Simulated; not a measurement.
# SnTe (Fm-3m): energy less the reference against strain, fitted and tested on a withheld row

The database entry behind the starting cell differs from later determinations by our own check (about 0.3 % short), so it need not match the best structure at ambient conditions.

System: SnTe (Fm-3m), 1 Sn and 1 Te in the cell. From the study “SnTe (Fm-3m): modes against uniaxial strain along [001]”.

Method: DFT LDA, scalar-relativistic, plane waves, PAW; PAW set soft_1. Settings shared by all rows: cutoff 420 eV. Spin-orbit coupling is left out, which can matter for the heavy elements here. The PAW files were made for PBE; the program adapts parts of them to the functional of the run, but their partial waves stay those of PBE, an approximation that was not tested in this session. Only the zone centre was solved, so an instability at another wavevector cannot show here.

Stress is positive in compression; energies are extrapolated to zero smearing, and E0 is that at rest; imaginary frequencies occur in the series; the edges not held and the atoms are relaxed in each cell.

Results; the value marked ? is withheld:

```
strain (%)  energy less the reference (meV/atom)
        -4                                 26.06
        -3                                 14.07
        -2                                     ?
        -1                                  1.44
         0                                  0.00
         1                                  1.32
         2                                  5.08
         3                                 10.98
         4                                 18.73
```

Choose a law, fit it, and give the withheld energy less the reference (strain = -2 %).

**Law.** Counted from rest, the energy starts with the square of the strain, and a cubic term holds the first anharmonic part. In symbols, E = c2 x² + c3 x³, x in %, with energy less the reference in meV/atom.

**Fit.** Least squares on 7 rows gives c2 = 1.3974 and c3 = -0.057302.

```
strain (%)  computed     fit  computed − fit
        -4     26.06  26.026           0.034
        -3     14.07  14.124          -0.054
        -1      1.44   1.455          -0.015
         1      1.32   1.340          -0.020
         2      5.08   5.131          -0.051
         3     10.98  11.029          -0.049
         4     18.73  18.691           0.039
```

The cubic term is negative, so stretching costs less than compression of the same size.

**Prediction.** At strain = -2 % the law predicts 6.048 meV/atom. The computed value is 6.00 meV/atom, 0.048 below the prediction. The row lies between fitted rows, so this is an interpolation. The miss is about equal to the rms residual of the fit, 0.040.

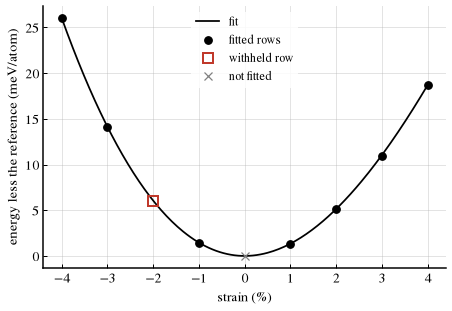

The rows, the fitted law and the withheld row.

Measured cost of this study's runs, whether or not they are used above (LDA, SnTe, 2 atoms, cutoff 420 eV), all on 4 threads of Arm Neoverse V1, shared host:

| run | k-mesh | runs | wall time |
| --- | --- | --- | --- |
| cell relaxation | 10×10×10 | 1 | 4.5 s |
| cell relaxation | 12×12×12 | 9 | 5.9 to 13 s each |
| DFPT phonons | 12×12×12 | 9 | 15 to 37 s each |

[Logs are printed without paths, hosts, clocks, repeated set-up lines and the standing remarks that a program may print on its own settings, such as how far it seeks lower states.]

[Hosts, paths, dates, database ids (printed as entryN), source tags and the programs' standing remarks are cut or masked in the printed files.]
